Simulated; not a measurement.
# The crystal structure of La₂WO₆

La₂WO₆ in the orthorhombic space group P2₁2₁2₁, with a = 5.439 Å, b = 9.370 Å and c = 10.296 Å. The picture shows the structure after relaxing cell and atoms with PBEsol.

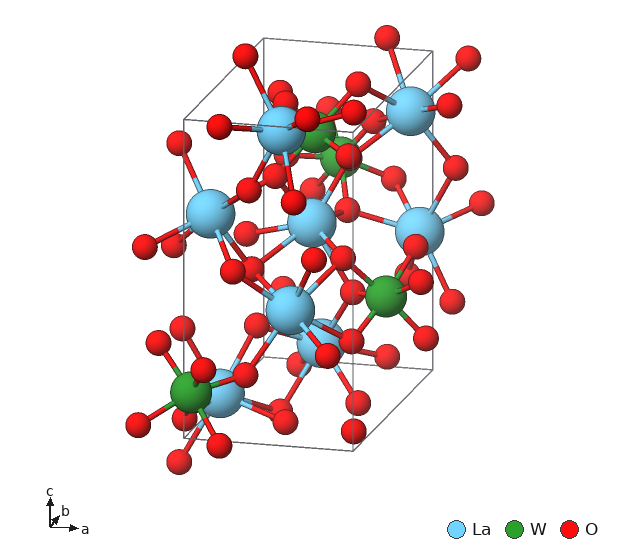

Thin lines mark the conventional cell. Atoms beyond the cell are drawn where they complete the neighbours of those inside.

## Read from the plot

1. How many O atoms surround each La, and how far away?
2. By how many O atoms is W surrounded, and in which shape?

## Answers

1. Seven O, 2.34–2.65 Å away.
2. Six O, at the corners of a distorted octahedron, 1.86–2.00 Å away.

The structure is taken as given: this run doesn't tell whether it is the form that the compound takes at room conditions.

Run time: 8.2 min on 4 threads of Arm Neoverse V1, shared host (cell relaxation, PBEsol, La2WO6, 36 atoms, k-mesh 5×3×3, cutoff 420 eV).
